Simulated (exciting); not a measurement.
**Core excitons at the Br K edge of RbBr**

How far do the exchange and direct terms reshape the Br K edge of RbBr?

Program: exciting sodium. Level of theory: X-ray absorption, core-level Bethe-Salpeter equation, exchange and statically screened direct term, Tamm-Dancoff, all-electron LAPW+lo LDA. Results are calculated unless marked as measured.

**1. The starting structure**

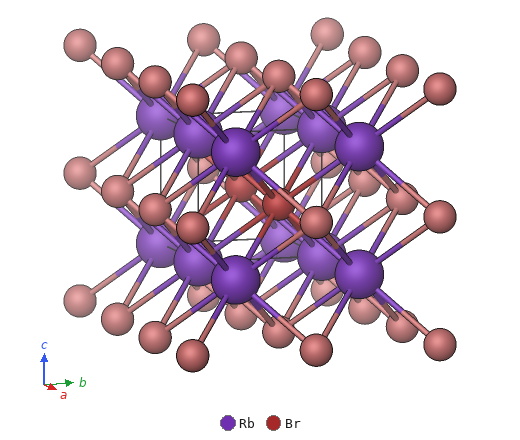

The cell as given, slightly off an axis (rubidium purple, bromine red). 2×1×1 cells are drawn. Some periodic images of atoms are drawn too.

Structure file:

```xyz
2
Lattice="4.1261 0.0000 0.0000 0.0000 4.1261 0.0000 0.0000 0.0000 4.1261" Properties=species:S:1:pos:R:3 pbc="T T T"
Rb    0.0000    0.0000    0.0000
Br    2.0630    2.0630    2.0630
```

Differences between curves are given as r.m.s. difference over r.m.s. height.

**2. The self-consistent potential**

The species files are the program's own, with muffin-tin radii set in the input.

File input.xml:

```
<input>
  <title>RbBr</title>
  <structure speciespath="." autormt="false" epslat="1.0e-5">
    <crystal>
      <basevect>7.7971560646 0.0000000000 0.0000000000</basevect>
      <basevect>0.0000000000 7.7971560646 0.0000000000</basevect>
      <basevect>0.0000000000 0.0000000000 7.7971560646</basevect>
    </crystal>
    <species speciesfile="Rb.xml" rmt="2.464">
      <atom coord="0.0000000000 0.0000000000 0.0000000000"/>
    </species>
    <species speciesfile="Br.xml" rmt="2.300">
      <atom coord="0.5000000000 0.5000000000 0.5000000000"/>
    </species>
  </structure>
  <groundstate do="fromscratch" xctype="LDA_PW" ngridk="4 4 4" rgkmax="7" gmaxvr="14" nempty="8" swidth="0.001" maxscl="100" epsengy="1e-5"/>
</input>
```

Command:

```
$ OMP_NUM_THREADS=1 mpirun -n 4 exciting
```

Numbers of over 12 decimals in the logs are rounded to 6 here.

The log of the run:

```text
EXCITING SODIUM started
********************************************************************************
* Ground-state run starting from atomic densities                              *
********************************************************************************
+ Starting initialization                                                      +
[... lattice and species ...]
 Spin treatment                             :    spin-unpolarised
 Number of Bravais lattice symmetries       :      48
[...]
+ Self-consistent loop stopped                                                 +
 STATE.OUT is written
********************************************************************************
* Groundstate module stopped                                                   *
********************************************************************************
 Total time spent (seconds)                 :        18.59
- CAUTION! Warnings have been written in file WARNING.OUT !                    -
| EXCITING SODIUM stopped                                                      =
[key lines of the parts left out:]
Total energy                               :     -5581.44266111
Fermi energy                               :         0.09120297
```

Wall time 20 s (4 MPI ranks of Arm Neoverse V2, shared host).

The warnings file holds hints only, no warning.

The mesh shows a gap of 3.68 eV. Core levels (Dirac, from the valence top):

| atom | level | energy (eV) |
| --- | --- | --- |
| Br | 2s1/2 | -1721.4 |
| Br | 2p1/2 | -1550.8 |
| Br | 2p3/2 | -1503.4 |
| Br | 3s1/2 | -228.7 |
| Br | 3p1/2 | -169.4 |
| Br | 3p3/2 | -162.6 |

**3. A richer basis for the empty states**

Each species file gets more local orbitals, built from u and its energy derivative at 0.15 Ha and u at 0.9 Ha.

input.xml is that of step 2.

File SPECIES.xml, added lines:

```
<lo l="L">  <!-- L = 0, 1, 2 -->
  <wf matchingOrder="0" trialEnergy="0.1500" searchE="false"/>
  <wf matchingOrder="1" trialEnergy="0.1500" searchE="false"/>
  <wf matchingOrder="0" trialEnergy="0.9000" searchE="false"/>
</lo>
```

Command:

```
$ OMP_NUM_THREADS=1 mpirun -n 4 exciting
```

The log of the run:

```text
EXCITING SODIUM started
********************************************************************************
* Ground-state run starting from atomic densities                              *
********************************************************************************
+ Starting initialization                                                      +
[... lattice and species ...]
 Spin treatment                             :    spin-unpolarised
 Number of Bravais lattice symmetries       :      48
[...]
+ Self-consistent loop stopped                                                 +
 STATE.OUT is written
********************************************************************************
* Groundstate module stopped                                                   *
********************************************************************************
 Total time spent (seconds)                 :        14.87
- CAUTION! Warnings have been written in file WARNING.OUT !                    -
| EXCITING SODIUM stopped                                                      =
[key lines of the parts left out:]
Total energy                               :     -5581.44281578
Fermi energy                               :         0.09127686
```

The job ended after 16 s (4 MPI ranks).

Against the first ground state the total energy moves by -2 meV an atom and the gap by 0.00 eV.

**4. Screening, kernels and BSE for Br atom 2**

The absorber has 8 Rb at 3.57 Å (cubic, site symmetry m-3m).

input.xml, as its differences from that of step 3:

```diff
@@ -15,3 +15,20 @@
   </structure>
-  <groundstate do="fromscratch" xctype="LDA_PW" ngridk="4 4 4" rgkmax="7" gmaxvr="14" nempty="8" swidth="0.001" maxscl="100" epsengy="1e-5"/>
+  <groundstate do="skip" xctype="LDA_PW" ngridk="4 4 4" rgkmax="7" gmaxvr="14" nempty="8" swidth="0.001" maxscl="100" epsengy="1e-5"/>
+  <xs xstype="BSE" ngridk="4 4 4" ngridq="4 4 4" vkloff="0.097 0.273 0.493" rgkmax="7" nempty="35" gqmax="3" lmaxapwwf="5" lmaxemat="2" broad="0.04630" tevout="true">
+    <energywindow intv="487.837 489.454" points="439"/>
+    <screening screentype="full" nempty="56"/>
+    <BSE xas="true" xasspecies="2" xasatom="1" xasedge="K" bsetype="singlet" nstlxas="1 31"/>
+    <qpointset>
+      <qpoint>0 0 0</qpoint>
+    </qpointset>
+    <plan>
+      <doonly task="xsgeneigvec"/>
+      <doonly task="writepmatxs"/>
+      <doonly task="scrgeneigvec"/>
+      <doonly task="scrwritepmat"/>
+      <doonly task="screen"/>
+      <doonly task="scrcoulint"/>
+      <doonly task="exccoulint"/>
+    </plan>
+  </xs>
 </input>
```

File input.xml for the last start (plan only):

```
  <plan>
    <doonly task="bse"/>
  </plan>
```

Command:

```
$ OMP_NUM_THREADS=1 mpirun -n 4 exciting
$ OMP_NUM_THREADS=4 exciting
```

The log of the run:

```text
| EXCITING SODIUM started for task xsgeneigvec ( 301)                          =
One-shot GS runs for BSE calculations
One-shot GS runs for k+qmt/2 grids
Info(xsgeneigvec): Generating eigenvectors for Q-point      1
Info(xsgeneigvec): Generation of eigenvectors finished
| EXCITING SODIUM started for task writepmatxs ( 320)                          =
Info(writepmatxs): Momentum matrix elements finished
| EXCITING SODIUM started for task scrgeneigvec ( 401)                         =
One-shot GS runs for BSE calculations
One-shot GS runs for k+qmt/2 grids
[...]
Info(setup_bse_block): Setting up RR part of hamiltonian
Info(setup_bse_block): Singlet spin state
Info(bse): Diagonalizing RR Hamiltonian (TDA)
Info(bse): Invoking Lapack routine ZHEEVR
      3968 eigen solutions found in the interval:
         i1=       1 i2=    3968
Info(bse): Writing excition energies and oscillator strengths to text file.
Info(makespectrum_dist): Making spectrum using formula for coupling with time reversed AR basis.
Info(makespectrum_dist): Using formalism for vanishing momentum transfer.
Info(writederived): Writing quantities derived from the macroscopic dielectric function.
Info(bselauncher): Spectrum finished for iqmt=  1
Info(bselauncher): All done for BSE type singlet
```

The job ended after 14 min (4 MPI ranks).

Wall time by task: xsgeneigvec 4.3 s, writepmatxs 6 s, scrgeneigvec 2.8 s, scrwritepmat 2 s, screen 74 s, scrcoulint 3.7 min, exccoulint 8 min, bse 39 s.

The Br K spectrum of Br atom 2 (energy from the Kohn–Sham onset, core level to the lowest empty state found on the meshes used, 13286.72 eV; the ground-state mesh sets it, and the shifted mesh has its lowest transition 0.53 eV above it; Im ε scaled to the maximum of the singlet run; cut below the end of the band set):

```
E (eV)  Im ε
  -9.0  0.03
  -8.0  0.03
  -7.0  0.04
  -6.0  0.05
  -5.0  0.06
  -4.0  0.09
  -3.0  0.12
  -2.0  0.20
  -1.0  0.36
   0.0  0.68
   1.0  0.98
   2.0  0.99
   3.0  0.94
   4.0  0.73
   5.0  0.47
   6.0  0.35
   7.0  0.35
   8.0  0.36
   9.0  0.33
  10.0  0.33
  11.0  0.37
  12.0  0.44
  13.0  0.47
  14.0  0.46
  15.0  0.46
  16.0  0.48
  17.0  0.42
  18.0  0.35
  19.0  0.32
  20.0  0.31
  21.0  0.29
  22.0  0.25
```

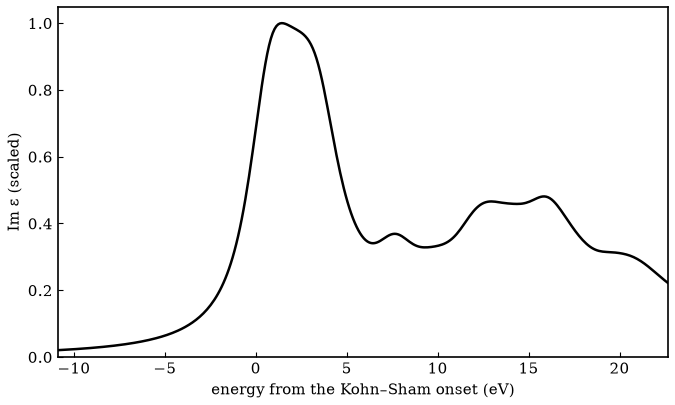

The Br K edge of Br atom 2.

Maxima (height): 1.4 eV (1.00), 7.6 eV (0.37) and 15.9 eV (0.48).

The Hamiltonian has 3968 rows. The lowest groups of eigenvalues and the brightest ones, on the scale above (the program counts from the shifted mesh's onset, 0.53 eV higher). Core spinors bring spin-forbidden partners, so dark means forbidden by spin or by symmetry, and the shifted mesh splits states that symmetry would keep together:

```csv
energy (eV),states within 10 meV,relative strength
-0.821,2,0.0029
-0.172,2,0.21
0.041,2,0.21
0.368,4,0.67
0.515,4,0.027
0.532,2,0.0039
0.591,2,1.00
0.725,2,0.46
0.838,2,0.67
0.926,4,0.80
2.666,4,0.52
3.472,4,0.57
```

**5. Independent particles**

input.xml, as its differences from that of step 4:

```diff
@@ -19,3 +19,3 @@
     <screening screentype="full" nempty="56"/>
-    <BSE xas="true" xasspecies="2" xasatom="1" xasedge="K" bsetype="singlet" nstlxas="1 31"/>
+    <BSE xas="true" xasspecies="2" xasatom="1" xasedge="K" bsetype="IP" nstlxas="1 31"/>
     <qpointset>
@@ -24,9 +24,3 @@
     <plan>
-      <doonly task="xsgeneigvec"/>
-      <doonly task="writepmatxs"/>
-      <doonly task="scrgeneigvec"/>
-      <doonly task="scrwritepmat"/>
-      <doonly task="screen"/>
-      <doonly task="scrcoulint"/>
-      <doonly task="exccoulint"/>
+      <doonly task="bse"/>
     </plan>
```

Command:

```
$ OMP_NUM_THREADS=4 exciting
```

The log of the run:

```text
| EXCITING SODIUM started for task bse ( 445)                                  =
Info(bselauncher): Init time:    0.680879
Info(bselauncher): Setting up and diagonalizing BSE Hamiltonian.
Info(bselauncher): Using momentum transfer vectors from list :   1 to  1
Info(bselauncher): Distributing qmt-points over   1 processes.
Info(bselauncher): BSE type: IP
Info(bselauncher): Momentum transfer list index: iqmt=  1
Info(bselauncher): Momentum transfer: vqmtl=   0.000   0.000   0.000
Info(bse): Inspecting occupations...
Info(setranges_modxs): Number of non-reduced k-points:       64
[...]
highest unoccupied state:  44
  Opening gap with a scissor of:      0.000/H      0.000/eV
Info(select_transitions): Number of participating transitions:    3968
Info(bse): Selecting transitions...
Info(bse):bsegap (eV): 13287.243941
Info(bse): IP requested, nothing much to do
Info(bse): Writing excition energies and oscillator strengths to text file.
Info(makespectrum_dist): Making spectrum using formula for coupling with time reversed AR basis.
Info(makespectrum_dist): Using formalism for vanishing momentum transfer.
Info(writederived): Writing quantities derived from the macroscopic dielectric function.
Info(bselauncher): Spectrum finished for iqmt=  1
Info(bselauncher): All done for BSE type IP
```

Elapsed: 1.5 s, on 4 threads.

Maxima (height): 5.4 eV (0.84) and 17.8 eV (0.60). The spectrum differs from the singlet run by 59 % r.m.s. Moving the earlier curve by +3.3 eV leaves 25 %. The highest maximum lies at 5.4 eV (0.84), against 1.4 eV (1.00).

**6. Exchange alone**

input.xml, as its differences from that of step 5:

```diff
@@ -19,3 +19,3 @@
     <screening screentype="full" nempty="56"/>
-    <BSE xas="true" xasspecies="2" xasatom="1" xasedge="K" bsetype="IP" nstlxas="1 31"/>
+    <BSE xas="true" xasspecies="2" xasatom="1" xasedge="K" bsetype="RPA" nstlxas="1 31"/>
     <qpointset>
```

Command:

```
$ OMP_NUM_THREADS=4 exciting
```

The log of the run:

```text
| EXCITING SODIUM started for task bse ( 445)                                  =
Info(bselauncher): Init time:    0.686325
Info(bselauncher): Setting up and diagonalizing BSE Hamiltonian.
Info(bselauncher): Using momentum transfer vectors from list :   1 to  1
Info(bselauncher): Distributing qmt-points over   1 processes.
Info(bselauncher): BSE type: RPA
Info(bselauncher): Momentum transfer list index: iqmt=  1
Info(bselauncher): Momentum transfer: vqmtl=   0.000   0.000   0.000
Info(bse): Inspecting occupations...
Info(setranges_modxs): Number of non-reduced k-points:       64
[...]
Info(setup_bse_block): Setting up RR part of hamiltonian
Info(setup_bse_block): Using RPA approximation
Info(bse): Diagonalizing RR Hamiltonian (TDA)
Info(bse): Invoking Lapack routine ZHEEVR
      3968 eigen solutions found in the interval:
         i1=       1 i2=    3968
Info(bse): Writing excition energies and oscillator strengths to text file.
Info(makespectrum_dist): Making spectrum using formula for coupling with time reversed AR basis.
Info(makespectrum_dist): Using formalism for vanishing momentum transfer.
Info(writederived): Writing quantities derived from the macroscopic dielectric function.
Info(bselauncher): Spectrum finished for iqmt=  1
Info(bselauncher): All done for BSE type RPA
```

It took 45 s on 4 threads.

Maxima (height): 5.4 eV (0.84) and 17.8 eV (0.60). The spectrum is that of the independent-particle run within 1 %.

**7. Direct term alone**

input.xml, as its differences from that of step 6:

```diff
@@ -19,3 +19,3 @@
     <screening screentype="full" nempty="56"/>
-    <BSE xas="true" xasspecies="2" xasatom="1" xasedge="K" bsetype="RPA" nstlxas="1 31"/>
+    <BSE xas="true" xasspecies="2" xasatom="1" xasedge="K" bsetype="triplet" nstlxas="1 31"/>
     <qpointset>
```

Command:

```
$ OMP_NUM_THREADS=4 exciting
```

The log of the run:

```text
| EXCITING SODIUM started for task bse ( 445)                                  =
Info(bselauncher): Init time:    0.759982
Info(bselauncher): Setting up and diagonalizing BSE Hamiltonian.
Info(bselauncher): Using momentum transfer vectors from list :   1 to  1
Info(bselauncher): Distributing qmt-points over   1 processes.
Info(bselauncher): BSE type: triplet
Info(bselauncher): Momentum transfer list index: iqmt=  1
Info(bselauncher): Momentum transfer: vqmtl=   0.000   0.000   0.000
Info(bse): Inspecting occupations...
[...]
Info(setup_bse_block): Setting up RR part of hamiltonian
Info(setup_bse_block): Triplet spin state
Info(bse): Diagonalizing RR Hamiltonian (TDA)
Info(bse): Invoking Lapack routine ZHEEVR
      3968 eigen solutions found in the interval:
         i1=       1 i2=    3968
Info(bse): Writing excition energies and oscillator strengths to text file.
Info(makespectrum_dist): Making spectrum using formula for coupling with time reversed AR basis.
Info(makespectrum_dist): Using formalism for vanishing momentum transfer.
Info(writederived): Writing quantities derived from the macroscopic dielectric function.
Info(bselauncher): Spectrum finished for iqmt=  1
Info(bselauncher): All done for BSE type triplet
```

It took 42 s on 4 threads.

Maxima (height): 1.4 eV (1.00), 7.6 eV (0.37) and 15.9 eV (0.48). The spectrum is that of the singlet run within 1 %.

[end of part 1 of 2]

[Banner, clock and machine lines of the logs are left out without a mark of their own.]

[Logs are printed without paths, hosts, clocks, repeated set-up lines and the standing remarks that a program may print on its own settings, such as how far it seeks lower states.]

[Hosts, paths, dates, database ids (printed as entryN), source tags and the programs' standing remarks are cut or masked in the printed files.]
